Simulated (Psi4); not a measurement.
# C3H4 (cyclopropene): r2SCAN/aug-cc-pVDZ

What is the vertical electron affinity of C3H4 (cyclopropene) at r2SCAN/aug-cc-pVDZ? 

The calculation is run with Psi4 1.11.

**What was measured.**

NIST CCCBDB quotes, for the gas: dipole moment 0.45 D.

The results are compared with them further down.

## Step 1: The system as given

C3H4 has 7 atoms, charge 0, and is taken as a singlet. SMILES: `C1=CC1`. Geometry: relaxed at PBE0-D4/def2-TZVP.

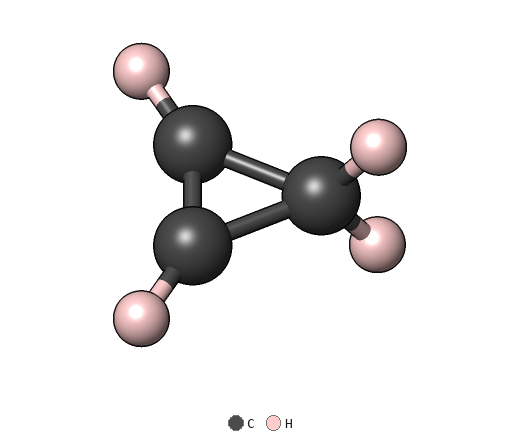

Viewed from a chosen angle; carbon dark grey, hydrogen pink.

## Step 2: A single-point energy at r2SCAN/aug-cc-pVDZ

The input, job.json:

```json
{
 "schema_name": "qcschema_input",
 "schema_version": 1,
 "molecule": {
  "schema_name": "qcschema_molecule",
  "schema_version": 2,
  "symbols": ["C", "C", "C", "H", "H", "H", "H"],
  "geometry": [-1.42124412, -0.46965363, -0.71180314, 0.40623443, 1.05529866, -1.21180577, 0.64458558, -0.371917, 1.22159456, -3.20325586, -1.30678341, -1.22280398, 1.26736372, 2.42376273, -2.4460048, 0.32208492, 0.6009707, 3.00946444, 1.98423133, -1.93167804, 1.3613398],
  "molecular_charge": 0,
  "molecular_multiplicity": 1,
  "fix_symmetry": "c1",
  "fix_com": true,
  "fix_orientation": true
 },
 "driver": "energy",
 "model": {
  "method": "r2scan",
  "basis": "aug-cc-pVDZ"
 },
 "keywords": {
  "puream": true,
  "e_convergence": 1e-09,
  "d_convergence": 1e-08,
  "scf_type": "pk",
  "dft_radial_points": 99,
  "dft_spherical_points": 590,
  "scf_properties": ["WIBERG_LOWDIN_INDICES", "QUADRUPOLE", "MULLIKEN_CHARGES"]
 }
}
```

Command:

```sh
$ psi4 --qcschema job.json -n 1 --memory 2200MB
```

stdout:

```text
[...]
  Running in c1 symmetry.
[...]
  Nuclear repulsion =   64.112493733963035
[...]
  Multiplicity = 1
[...]
  Nalpha       = 11
  Nbeta        = 11
[...]
    Number of basis functions: 105
[...]
   @RKS iter   1:  -116.15502146798411   -7.00028e-02   7.89077e-03 DIIS/ADIIS
[...]
   @RKS iter  11:  -116.55399801885648   -1.35429e-11   2.80702e-09 DIIS
[...]
    Orbital Energies [Eh]
    ---------------------
    Doubly Occupied:
       1A    -10.064112     2A    -10.063021     3A    -10.057922
       4A     -0.846149     5A     -0.568817     6A     -0.535578
       7A     -0.473813     8A     -0.406772     9A     -0.319752
      10A     -0.271205    11A     -0.229464
[...]
  @RKS Final Energy:  -116.55399801885648
   => Energetics <=
    Nuclear Repulsion Energy =             64.1124937339630350
    One-Electron Energy =                -282.1161512940553280
    Two-Electron Energy =                 119.1008826969342920
    DFT Exchange-Correlation Energy =     -17.6512231556984851
    Empirical Dispersion Energy =           0.0000000000000000
    VV10 Nonlocal Energy =                  0.0000000000000000
    Total Energy =                       -116.5539980188564755
[...]
 Multipole Moments:
 ------------------------------------------------------------------------------------
     Multipole            Electronic (a.u.)      Nuclear  (a.u.)        Total (a.u.)
 ------------------------------------------------------------------------------------
 L = 1.  Multiply by 2.5417464519 to convert [e a0] to [Debye]
 Dipole X            :          1.7635691           -1.8521206           -0.0885514
 Dipole Y            :         -1.0175459            1.0686402            0.0510942
 Dipole Z            :          3.3422759           -3.5100906           -0.1678147
 Magnitude           :                                                    0.1965038
 L = 2.  Multiply by 1.3450342976 to convert [e a0^2] to [Debye ang]
 Quadrupole XX       :        -44.7368336           31.5106826          -13.2261510
 Quadrupole XY       :         -7.9087679            8.7571707            0.8484028
[...]
  Mulliken Charges: (a.u.)
   Center  Symbol    Alpha    Beta     Spin     Total
       1     C     2.80188  2.80188  0.00000  0.39623
       2     C     2.80188  2.80188  0.00000  0.39623
       3     C     2.62115  2.62115  0.00000  0.75770
       4     H     0.69629  0.69629  0.00000 -0.39258
       5     H     0.69629  0.69629  0.00000 -0.39258
       6     H     0.69125  0.69125  0.00000 -0.38251
       7     H     0.69125  0.69125  0.00000 -0.38249
   Total alpha = 11.00000, Total beta = 11.00000, Total charge =  0.00000
  Wiberg Bond Indices using Orthogonal Lowdin Orbitals:
[...]
```

The result, in JSON:

```text
{
 "driver": "energy",
 "model": {
  "method": "r2scan",
  "basis": "aug-cc-pVDZ"
 },
 "success": true,
 "return_result": -116.55399801885648,
 "properties": {
  "calcinfo_nbasis": 105,
  "calcinfo_nmo": 105,
  "calcinfo_nalpha": 11,
  "calcinfo_nbeta": 11,
  "calcinfo_natom": 7,
  "nuclear_repulsion_energy": 64.11249373396303,
  "return_energy": -116.55399801885648,
  "scf_one_electron_energy": -282.1161512940553,
  "scf_two_electron_energy": 119.10088269693429,
  "scf_xc_energy": -17.651223155698485,
  "scf_dipole_moment": [-0.0885514402410923, 0.05109421821154858, -0.1678147128608285],
  "scf_total_energy": -116.55399801885648,
  "scf_iterations": 11
 }
}
```

Wall time 68 s (1 thread of Intel Xeon Platinum 8259CL at 2.50GHz (Skylake/Cascade Lake), shared host); peak memory 1.1 GiB.

## Step 3: The doublet anion: energy and gradient at U-r2SCAN/aug-cc-pVDZ

The input, c3h4.xyz:

```xyz
7
C3H4
C     -0.752090    -0.248530    -0.376670
C      0.214970     0.558440    -0.641260
C      0.341100    -0.196810     0.646440
H     -1.695090    -0.691520    -0.647080
H      0.670660     1.282600    -1.294370
H      0.170440     0.318020     1.592540
H      1.050010    -1.022200     0.720390
```

The input, c3h4.py:

```python
import psi4

psi4.set_memory(2200000000)
psi4.set_num_threads(1)
psi4.core.set_output_file('output.dat', False)

with open('c3h4.xyz') as f:
    atoms = ''.join(f.readlines()[2:])
mol = psi4.geometry('-1 2\n' + atoms + 'symmetry c1\nno_reorient\nno_com')

psi4.set_options({
    'reference': 'uks',
    'puream': True,
    'e_convergence': 1e-09,
    'd_convergence': 1e-08,
    'scf_type': 'pk',
    'dft_radial_points': 99,
    'dft_spherical_points': 590,
    'maxiter': 100,
})

result, w = psi4.gradient("r2scan/aug-cc-pVDZ", molecule=mol, return_wfn=True)
psi4.oeprop(w, "LOWDIN_CHARGES", "WIBERG_LOWDIN_INDICES", "DIPOLE")
print('gradient / Eh bohr^-1')
print(result.np.round(6))
print(f'energy = {w.energy():.10f} Eh')
```

Command:

```sh
$ python c3h4.py
```

output.dat, cut to the lines that bear on the results:

```text
[...]
  Running in c1 symmetry.
[...]
  Nuclear repulsion =   64.112493711741237
[...]
  Multiplicity = 2
[...]
  Nalpha       = 12
  Nbeta        = 11
[...]
    Number of basis functions: 105
[...]
   @UKS iter   1:  -115.72651579751570    3.58503e-01   1.04681e-02 ADIIS/DIIS
[...]
   @UKS iter  19:  -116.52592845685651   -5.13012e-12   9.80722e-10 DIIS
[...]
   @S^2 Observed:                7.500833612E-01
[...]
  @UKS Final Energy:  -116.52592845685651
   => Energetics <=
    Nuclear Repulsion Energy =             64.1124937117412372
    One-Electron Energy =                -284.8334999166871739
    Two-Electron Energy =                 121.9127584559502395
    DFT Exchange-Correlation Energy =     -17.7176807078608256
    Empirical Dispersion Energy =           0.0000000000000000
    VV10 Nonlocal Energy =                  0.0000000000000000
    Total Energy =                       -116.5259284568565050
  UHF NO Occupations:
  HONO-2 :   10  A 1.9999865
  HONO-1 :   11  A 1.9999834
[...]
  -Total Gradient:
     Atom            X                  Y                   Z
    ------   -----------------  -----------------  -----------------
       1        0.013762962630     0.009516779635    -0.000750909052
       2       -0.010980547447    -0.011123454185     0.006024874720
       3       -0.002178396057     0.001258457654    -0.004123996116
       4        0.005840230466     0.002787296761     0.001606148156
       5       -0.002885343203    -0.004491664483     0.003993171736
       6        0.001004879066    -0.003180428540    -0.006046048388
       7       -0.004502748559     0.005197796496    -0.000587576714
[...]
 Multipole Moments:
 ------------------------------------------------------------------------------------
     Multipole            Electronic (a.u.)      Nuclear  (a.u.)        Total (a.u.)
 ------------------------------------------------------------------------------------
 L = 1.  Multiply by 2.5417464519 to convert [e a0] to [Debye]
 Dipole X            :          2.9047639           -1.8521206            1.0526433
 Dipole Y            :         -1.6759995            1.0686401           -0.6073593
 Dipole Z            :          5.5049931           -3.5100907            1.9949025
 Magnitude           :                                                    2.3359322
[...]
```

The script printed:

```text
gradient / Eh bohr^-1
[[ 0.013763  0.009517 -0.000751]
 [-0.010981 -0.011123  0.006025]
 [-0.002178  0.001258 -0.004124]
 [ 0.00584   0.002787  0.001606]
 [-0.002885 -0.004492  0.003993]
 [ 0.001005 -0.00318  -0.006046]
 [-0.004503  0.005198 -0.000588]]
energy = -116.5259284569 Eh
```

Run time: 2.9 min. Hardware: 1 thread of Intel Xeon Platinum 8259CL at 2.50GHz (Skylake/Cascade Lake), shared host; peak memory 1.1 GiB.

## Step 4: What came out

Level: r2SCAN/aug-cc-pVDZ.

| quantity | value |
| --- | --- |
| singlet C3H4: total energy | -116.55400 Eh |
| singlet C3H4: dipole moment | 0.50 D |
| singlet C3H4: HOMO energy | -6.24 eV |
| singlet C3H4: LUMO energy | -0.74 eV |
| singlet C3H4: HOMO–LUMO gap | 5.51 eV |
| doublet anion: total energy | -116.52593 Eh |
| doublet anion: HOMO energy (highest over α and β) | 1.78 eV |
| doublet anion: LUMO energy (lowest over α and β) | 1.96 eV |
| doublet anion: ⟨S²⟩ | 0.750 |
| doublet anion: largest force on an atom | 0.861 eV/Å |
| vertical electron affinity (to the doublet anion) | -0.764 eV |

What this shows: The anion lies 0.76 eV (73.7 kJ/mol) above the neutral: the electron isn't bound at this level, and such a value depends on the basis. Mulliken charges (singlet C3H4) run from -0.39 on H4 to +0.76 on C3; in a basis this large or diffuse they mean little. At r2SCAN/aug-cc-pVDZ: Experiment gives 0.45 D for the dipole moment (NIST CCCBDB), so the computed value is 0.05 D (11 %) too high. With no_com the log's rotational constants are taken about the origin, not the centre of mass, so they aren't the molecule's. The HOMO (doublet anion) lies at positive energy, 1.78 eV, from the functional's self-interaction, a short basis or an electron that isn't bound; only total energies against the neutral tell.
